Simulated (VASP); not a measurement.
# HfB2: formation energy of interstitial N, part 3 of 6

Wanted: what interstitial N costs in HfB2 and how the lattice relaxes round it. The start is a cell from a database of measured crystal structures.

VASP 6.6.1, plane waves and PAW; the level of theory is named at each step.

So far. Step 2 (The host at zero pressure): The run ended after 5 ionic steps, 0.006 eV below its first step, once forces and stress met EDIFFG = -0.02. Step 3 (The perfect supercell): The host is treated as a metal, as its relaxation found a gap under 0.3 eV or none, and only the neutral defect is run.

### Step 4. Relaxing the atoms

This step: SCAN; plane waves and PAW (N) (VASP 6.6.1).

System of this step: N2. The cell holds 2 atoms: 2 N. Its edges and angles: a = 11.000 Å, b = 11.500 Å, c = 14.000 Å, α = 90.0°, β = 90.0°, γ = 90.0°. Vacuum lies along a, b and c.

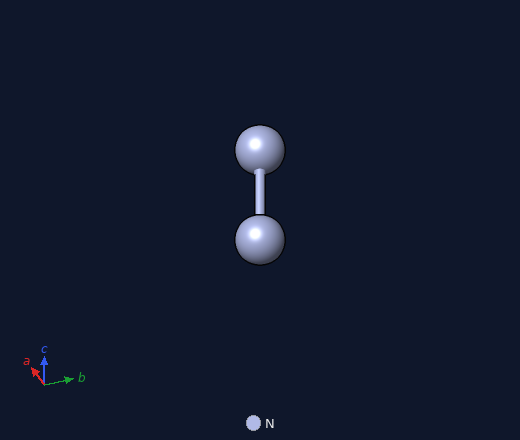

The cell of this step (nitrogen light blue).

The reference for N is the N2 molecule, relaxed in a box at the cutoff of the large cell.

INCAR reads:

```
SYSTEM = N
PREC = Normal
ENCUT = 400
EDIFF = 1E-05
NELM = 120
ISMEAR = 0
SIGMA = 0.01
LREAL = Auto
ALGO = Normal
METAGGA = SCAN
LASPH = .TRUE.
NBANDS = 11
LORBIT = 11
LWAVE = .FALSE.
LCHARG = .FALSE.
NCORE = 4
IBRION = 2
NSW = 20
ISIF = 2
EDIFFG = -0.03
POTIM = 0.4
MAXMIX = 40
ISYM = 0
```

POSCAR reads:

```
N
1.0
   11.0000000000      0.0000000000      0.0000000000
    0.0000000000     11.5000000000      0.0000000000
    0.0000000000      0.0000000000     14.0000000000
N
2
Direct
    0.5000000000      0.5000000000      0.4607142900
    0.5000000000      0.5000000000      0.5392857100
```

KPOINTS reads:

```
Automatic mesh
0
Gamma
1 1 1
0 0 0
```

The projector-augmented-wave data sets are N (PBE family, release 64).

Launch:

```
> mpirun -np 4 vasp_gam
```

The program printed:

```text
[banner, memory and clock lines left out]
running    4 mpi-ranks, on    1 nodes
 distrk:  each k-point on    4 cores,    1 groups
 distr:  one band on    4 cores,    1 groups

 POSCAR found type information on POSCAR N
 POSCAR found :  1 types and       2 ions
|                                                                             |
|               ----> ADVICE to this user running VASP <----                  |
|                                                                             |
|     You have a (more or less) 'small supercell' and for smaller cells       |
|     it is recommended to use the reciprocal-space projection scheme!        |
|     The real-space optimization is not efficient for small cells and it     |
|     is also less accurate ...                                               |
|     Therefore, set LREAL=.FALSE. in the INCAR file.                         |
|                                                                             |

 [... a notice as in an earlier step ...]

 LDA part: xc-table for (None), standard interpolation
 POSCAR, INCAR and KPOINTS ok, starting setup
 FFT: planning ... GRIDC
 FFT: planning ... GRID_SOFT
 FFT: planning ... GRID
 WAVECAR not read
 entering main loop
       N       E                     dE             d eps       ncg     rms          rms(c)
DAV:   1     0.993263942457E+02    0.99326E+02   -0.21723E+03    30   0.391E+02
DAV:   2     0.741626975220E+01   -0.91910E+02   -0.91443E+02    41   0.774E+01
DAV:   3    -0.224078672090E+02   -0.29824E+02   -0.29812E+02    33   0.799E+01
DAV:   4    -0.231004608222E+02   -0.69259E+00   -0.69256E+00    44   0.138E+01
DAV:   5    -0.231006207423E+02   -0.15992E-03   -0.15992E-03    25   0.238E-01    0.752E+00
DAV:   6    -0.186285292124E+02    0.44721E+01   -0.57286E-01    22   0.575E+00    0.510E+00
DAV:   7    -0.184794134068E+02    0.14912E+00   -0.89839E-01    25   0.681E+00    0.115E+00
DAV:   8    -0.184752577003E+02    0.41557E-02   -0.47829E-02    22   0.172E+00    0.503E-01
DAV:   9    -0.184772479023E+02   -0.19902E-02   -0.53293E-03    22   0.817E-01    0.792E-02
DAV:  10    -0.184786273928E+02   -0.13795E-02   -0.46637E-04    22   0.200E-01    0.412E-02
DAV:  11    -0.184795370503E+02   -0.90966E-03   -0.12508E-03    22   0.326E-01    0.198E-02
DAV:  12    -0.184808818285E+02   -0.13448E-02   -0.72341E-04    22   0.302E-01    0.213E-02
DAV:  13    -0.184811564091E+02   -0.27458E-03   -0.43499E-04    22   0.236E-01    0.438E-03
DAV:  14    -0.184815887621E+02   -0.43235E-03   -0.24294E-04    22   0.171E-01    0.392E-03
DAV:  15    -0.184816750479E+02   -0.86286E-04   -0.33928E-05    22   0.699E-02    0.174E-03
DAV:  16    -0.184817020818E+02   -0.27034E-04   -0.13348E-05    22   0.481E-02    0.911E-04
DAV:  17    -0.184815715021E+02    0.13058E-03   -0.76530E-06    22   0.373E-02    0.717E-04
DAV:  18    -0.184815880864E+02   -0.16584E-04   -0.48901E-06    22   0.292E-02    0.485E-04
DAV:  19    -0.184817224403E+02   -0.13435E-03   -0.68462E-06    22   0.344E-02    0.366E-04
DAV:  20    -0.184817505192E+02   -0.28079E-04   -0.31354E-06    22   0.231E-02    0.373E-04
DAV:  21    -0.184816329843E+02    0.11753E-03   -0.20375E-06    22   0.200E-02    0.240E-04
DAV:  22    -0.184817849216E+02   -0.15194E-03   -0.40232E-06    22   0.268E-02    0.293E-04
DAV:  23    -0.184817270326E+02    0.57889E-04   -0.40022E-06    22   0.268E-02    0.201E-04
DAV:  24    -0.184816546913E+02    0.72341E-04   -0.41309E-06    22   0.266E-02    0.225E-04
DAV:  25    -0.184816897774E+02   -0.35086E-04   -0.34444E-06    22   0.238E-02    0.176E-04
DAV:  26    -0.184817908654E+02   -0.10109E-03   -0.34923E-06    22   0.249E-02    0.233E-04
DAV:  27    -0.184816426426E+02    0.14822E-03   -0.46743E-06    22   0.278E-02    0.212E-04
DAV:  28    -0.184816802328E+02   -0.37590E-04   -0.20134E-06    22   0.198E-02    0.183E-04
DAV:  29    -0.184817032744E+02   -0.23042E-04   -0.23777E-06    22   0.205E-02    0.155E-04
DAV:  30    -0.184817930900E+02   -0.89816E-04   -0.37461E-06    22   0.270E-02    0.254E-04
DAV:  31    -0.184816553677E+02    0.13772E-03   -0.63217E-06    22   0.314E-02    0.230E-04
DAV:  32    -0.184816396905E+02    0.15677E-04   -0.27098E-06    22   0.228E-02    0.231E-04
DAV:  33    -0.184817084275E+02   -0.68737E-04   -0.30032E-06    22   0.235E-02    0.153E-04
DAV:  34    -0.184817308765E+02   -0.22449E-04   -0.28803E-06    22   0.228E-02    0.162E-04
DAV:  35    -0.184816650467E+02    0.65830E-04   -0.23395E-06    22   0.221E-02    0.162E-04
DAV:  36    -0.184816525589E+02    0.12488E-04   -0.16909E-06    22   0.184E-02    0.171E-04
DAV:  37    -0.184817662359E+02   -0.11368E-03   -0.17008E-06    22   0.189E-02    0.223E-04
DAV:  38    -0.184815875054E+02    0.17873E-03   -0.19886E-06    22   0.203E-02    0.295E-04
DAV:  39    -0.184816485050E+02   -0.61000E-04   -0.11799E-06    22   0.160E-02    0.185E-04
DAV:  40    -0.184816444872E+02    0.40178E-05   -0.16263E-06    22   0.175E-02
   1 F= -.18481644E+02 E0= -.18481644E+02  d E =-.184816E+02
 curvature:   0.00 expect dE= 0.000E+00 dE for cont linesearch  0.000E+00
 trial: gam= 0.00000 g(F)=  0.181E+00 g(S)=  0.000E+00 ort = 0.000E+00 (trialstep = 0.100E+01)
 search vector abs. value=  0.181E+00
 bond charge predicted
       N       E                     dE             d eps       ncg     rms          rms(c)
DAV:   1    -0.178064701572E+02    0.67518E+00   -0.37676E+01    22   0.501E+01    0.261E+00
DAV:   2    -0.177476234522E+02    0.58847E-01   -0.71651E-01    22   0.678E+00    0.111E+00
DAV:   3    -0.177496814383E+02   -0.20580E-02   -0.45085E-02    22   0.218E+00    0.355E-01
DAV:   4    -0.177528096779E+02   -0.31282E-02   -0.86206E-03    22   0.958E-01    0.210E-01
DAV:   5    -0.177526238608E+02    0.18582E-03   -0.96204E-04    22   0.384E-01    0.221E-01
DAV:   6    -0.177530355051E+02   -0.41164E-03   -0.60827E-05    25   0.102E-01    0.220E-01
DAV:   7    -0.177488046560E+02    0.42308E-02   -0.84436E-03    22   0.116E+00    0.225E-01
DAV:   8    -0.177489367002E+02   -0.13204E-03   -0.30828E-04    22   0.230E-01    0.233E-01
DAV:   9    -0.177494610016E+02   -0.52430E-03   -0.91432E-04    22   0.397E-01    0.228E-01
DAV:  10    -0.177495136378E+02   -0.52636E-04   -0.62313E-04    25   0.342E-01    0.232E-01
DAV:  11    -0.177495737331E+02   -0.60095E-04   -0.25036E-04    22   0.210E-01    0.228E-01
DAV:  12    -0.177495004717E+02    0.73261E-04   -0.11319E-04    22   0.143E-01    0.225E-01
DAV:  13    -0.177493492534E+02    0.15122E-03   -0.11169E-05    22   0.453E-02    0.224E-01
DAV:  14    -0.177493547301E+02   -0.54767E-05   -0.11052E-05    22   0.460E-02
   2 F= -.17749355E+02 E0= -.17749355E+02  d E =0.732290E+00
[...]
3 F= -.18487849E+02 E0= -.18487849E+02  d E =-.620436E-02
 curvature:  -0.06 expect dE=-0.107E-04 dE for cont linesearch -0.106E-04
 ZBRENT: interpolating
 opt :   0.0759  next Energy=   -18.487856 (dE=-0.621E-02)
 bond charge predicted
       N       E                     dE             d eps       ncg     rms          rms(c)
DAV:   1    -0.184876897581E+02    0.15868E-03   -0.24612E-04    22   0.146E-01    0.144E-02
DAV:   2    -0.184878726947E+02   -0.18294E-03   -0.28071E-05    22   0.688E-02    0.121E-02
DAV:   3    -0.184879023066E+02   -0.29612E-04   -0.22664E-05    22   0.612E-02    0.117E-02
DAV:   4    -0.184878649184E+02    0.37388E-04   -0.30877E-05    22   0.765E-02    0.110E-02
DAV:   5    -0.184878683494E+02   -0.34310E-05   -0.32760E-05    22   0.788E-02
   4 F= -.18487868E+02 E0= -.18487868E+02  d E =-.622386E-02
 curvature:  -0.04 expect dE=-0.855E-07 dE for cont linesearch -0.166E-08
 trial: gam=-0.00048 g(F)=  0.225E-05 g(S)=  0.000E+00 ort = 0.890E-04 (trialstep = 0.815E+00)
 search vector abs. value=  0.221E-05
 reached required accuracy - stopping structural energy minimisation
```

The job ended after 42 s (4 MPI ranks of Intel Xeon 6975P-C (Granite Rapids), shared host; peak memory 0.87 GiB; 2.8 min of CPU time).

From OUTCAR (step 4):

```text
 Found      1 irreducible k-points:

   k-points           NKPTS =      1   k-points in BZ     NKDIM =      1   number of bands    NBANDS=     11

   dimension x,y,z NGX =    54 NGY =   56 NGZ =   70
   dimension x,y,z NGXF=   108 NGYF=  112 NGZF=  140

   ENCUT  =  400.0 eV  29.40 Ry    5.42 a.u.  17.94 18.75 22.83*2*pi/ulx,y,z

   NELECT =      10.0000    total number of electrons

 E-fermi : -10.5288

 k-point     1 :       0.0000    0.0000    0.0000
  band No.  band energies     occupation
      1     -29.6828      2.00000
      2     -14.2740      2.00000
      3     -11.8453      2.00000
      4     -11.8437      2.00000
      5     -10.5814      2.00000
      6      -1.7190      0.00000
      7      -1.7172      0.00000
      8       0.0241      0.00000
      9       0.7761      0.00000
     10       0.7829      0.00000
    ...

  Total       -1.1563025     -1.0810205     -1.4209324     -0.0005654      0.0014876      0.0003594
  in kB       -1.0460766     -0.9779709     -1.2854803     -0.0005115      0.0013458      0.0003251
  external PRESSURE =      -1.1031759 kB  Pullay stress =       0.0000000 kB

  energy-cutoff  :      400.00
  volume of cell :     1771.00
      direct lattice vectors                 reciprocal lattice vectors
    11.000000000  0.000000000  0.000000000     0.090909091  0.000000000  0.000000000
     0.000000000 11.500000000  0.000000000     0.000000000  0.086956522  0.000000000
     0.000000000  0.000000000 14.000000000     0.000000000  0.000000000  0.071428571

 POSITION                                       TOTAL-FORCE (eV/Angst)
 -----------------------------------------------------------------------------------
      5.50001      5.75001      6.44551         0.003891      0.003678     -0.000736
      5.49999      5.74999      7.55449        -0.003891     -0.003678      0.000736
 -----------------------------------------------------------------------------------
    total drift:                                0.002658     -0.000580     -0.001465

  FREE ENERGIE OF THE ION-ELECTRON SYSTEM (eV)
  ---------------------------------------------------
  free  energy   TOTEN  =       -18.4878683494 eV

  energy  without entropy=      -18.4878683494  energy(sigma->0) =      -18.48786835

 total charge
# of ion       s       p       d       tot
------------------------------------------
    1        1.392   2.426   0.000   3.818
    2        1.392   2.426   0.000   3.819
--------------------------------------------------
tot          2.785   4.852   0.000   7.637

[... 1 part as in an earlier step ...]

[... 3 further parts left out ...]
```

CONTCAR:

```
N
   1.00000000000000
    11.0000000000000000    0.0000000000000000    0.0000000000000000
     0.0000000000000000   11.5000000000000000    0.0000000000000000
     0.0000000000000000    0.0000000000000000   14.0000000000000000
  N
     2
Direct
     0.5000008064835546    0.5000009937852720    0.4603937359103693
     0.4999991935164455    0.4999990062147281    0.5396062640896307
```

Step by step:

| step | energy less that of the first step (eV) | largest force (eV/Å) |
| --- | --- | --- |
| 1 | 0.0000 | 1.5325 |
| 2 | 0.7323 | 11.5720 |
| 3 | -0.0062 | 0.0487 |
| 4 | -0.0062 | 0.0054 |

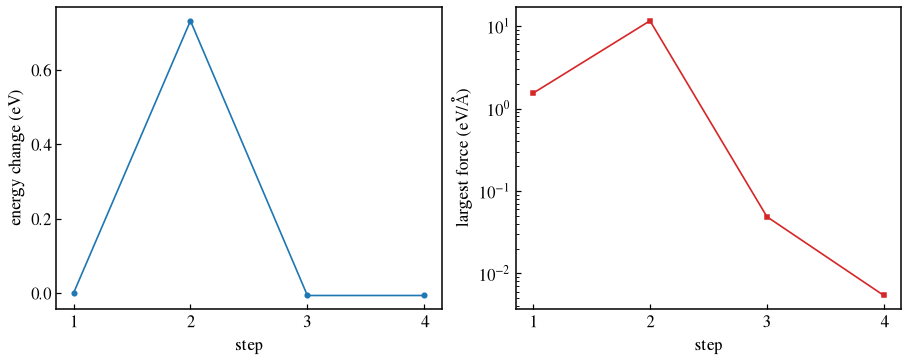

Energy and largest force along the relaxation.

Numbers from this step:

```
electronic cycles                                     : 69
electrons                                             : 10
free energy (TOTEN)                                   : -18.49 eV
gap between the highest filled and lowest empty level : 8.862 eV
```

The run ended after 4 ionic steps, 0.006 eV below its first step, once the forces on the free atoms met EDIFFG = -0.03.

Energy at zero smearing: -18.48787 eV.

[end of part 3 of 6]

[Lines on the potential files, build, host, timing and source positions are cut from VASP's logs without a mark.]

[Logs are printed without paths, hosts, clocks, repeated set-up lines and the standing remarks that a program may print on its own settings, such as how far it seeks lower states.]

[Hosts, paths, dates, database ids (printed as entryN), source tags and the programs' standing remarks are cut or masked in the printed files.]

[Runs that stopped without an error message from VASP are left out.]

[In band tables of VASP the shares of atoms and orbitals are scaled to a sum of 1 inside the atoms' spheres.]
